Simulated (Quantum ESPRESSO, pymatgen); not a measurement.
# Which functional gets the lattice constants of WC right?

WC, hexagonal, space group P6̄m2 (No. 187); a = 2.906 Å and c = 2.838 Å, as measured (doi:10.1063/1.3481667). The cell and the atoms were relaxed at zero pressure with seven functionals in Quantum ESPRESSO.

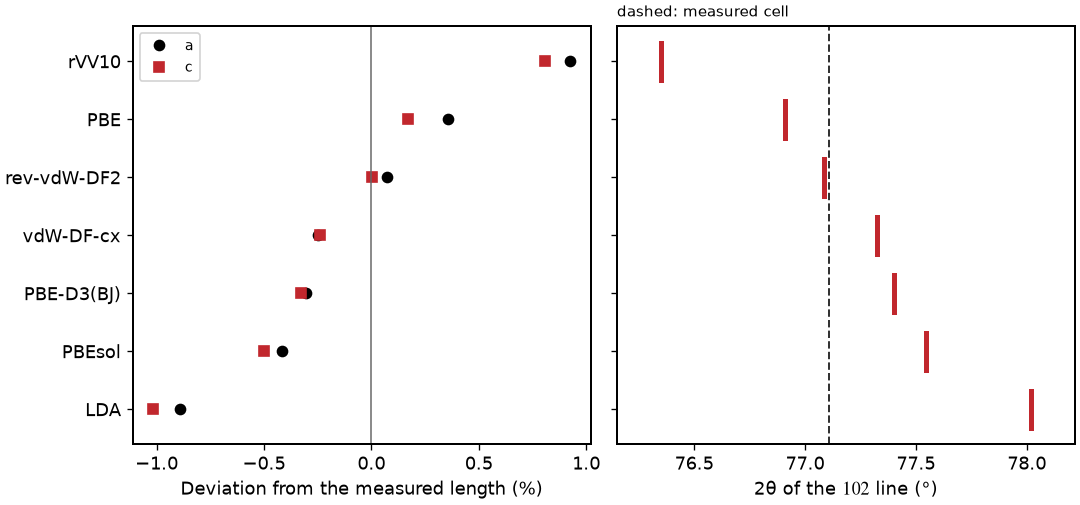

rev-vdW-DF2 comes closest to the measured volume (+0.2 %); LDA gives the smallest cell (−2.8 %) and rVV10 the largest (+2.7 %). LDA, PBEsol and PBE follow in their usual order: LDA binds most strongly, PBE least. The dispersion correction in PBE-D3(BJ) makes the cell's volume 1.8 % smaller than with PBE alone. In a powder pattern that matters: with Cu Kα₁ radiation (1.5406 Å) the (102) line stands at 77.11° for the measured cell and between 76.35° and 78.02° for the computed ones. The computed cells leave out thermal expansion and zero-point motion, which usually make a real cell slightly larger; it was measured at 300 K.

| functional | a (Å) | c (Å) | volume (%) |
| --- | --- | --- | --- |
| measured | 2.906 | 2.838 |  |
| LDA | 2.880 | 2.809 | −2.8 |
| PBEsol | 2.894 | 2.824 | −1.3 |
| PBE-D3(BJ) | 2.897 | 2.828 | −0.9 |
| vdW-DF-cx | 2.899 | 2.831 | −0.7 |
| rev-vdW-DF2 | 2.908 | 2.838 | +0.2 |
| PBE | 2.916 | 2.843 | +0.9 |
| rVV10 | 2.933 | 2.861 | +2.7 |

Measured cost of the runs behind these results (WC), on shared hosts:

| program | run | level | atoms | k-mesh | cutoff | hardware | wall time |
| --- | --- | --- | --- | --- | --- | --- | --- |
| pymatgen | X-ray powder pattern | – | – | – | – | 4 threads of Arm Neoverse V1 | 1.9 s |
| Quantum ESPRESSO's pw.x | cell relaxation | PBE | 2 | 13×13×12 | 544.2 eV | 4 MPI ranks of Arm Neoverse V1 | 25 s |
| Quantum ESPRESSO's pw.x | cell relaxation | PBEsol | 2 | 13×13×12 | 544.2 eV | 4 MPI ranks of Arm Neoverse V1 | 23 s |
| Quantum ESPRESSO's pw.x | cell relaxation | LDA | 2 | 13×13×12 | 544.2 eV | 4 MPI ranks of Arm Neoverse V1 | 24 s |
| Quantum ESPRESSO's pw.x | cell relaxation | PBE-D3(BJ) | 2 | 13×13×12 | 544.2 eV | 4 MPI ranks of Arm Neoverse V1 | 25 s |
| Quantum ESPRESSO's pw.x | cell relaxation | vdW-DF-cx | 2 | 13×13×12 | 544.2 eV | 4 MPI ranks of Arm Neoverse V1 | 41 s |
| Quantum ESPRESSO's pw.x | cell relaxation | rVV10 | 2 | 13×13×12 | 544.2 eV | 4 MPI ranks of Arm Neoverse V1 | 28 s |
| Quantum ESPRESSO's pw.x | cell relaxation | rev-vdW-DF2 | 2 | 13×13×12 | 544.2 eV | 4 MPI ranks of Arm Neoverse V1 | 40 s |

[This study's Quantum ESPRESSO runs used version 7.5.]
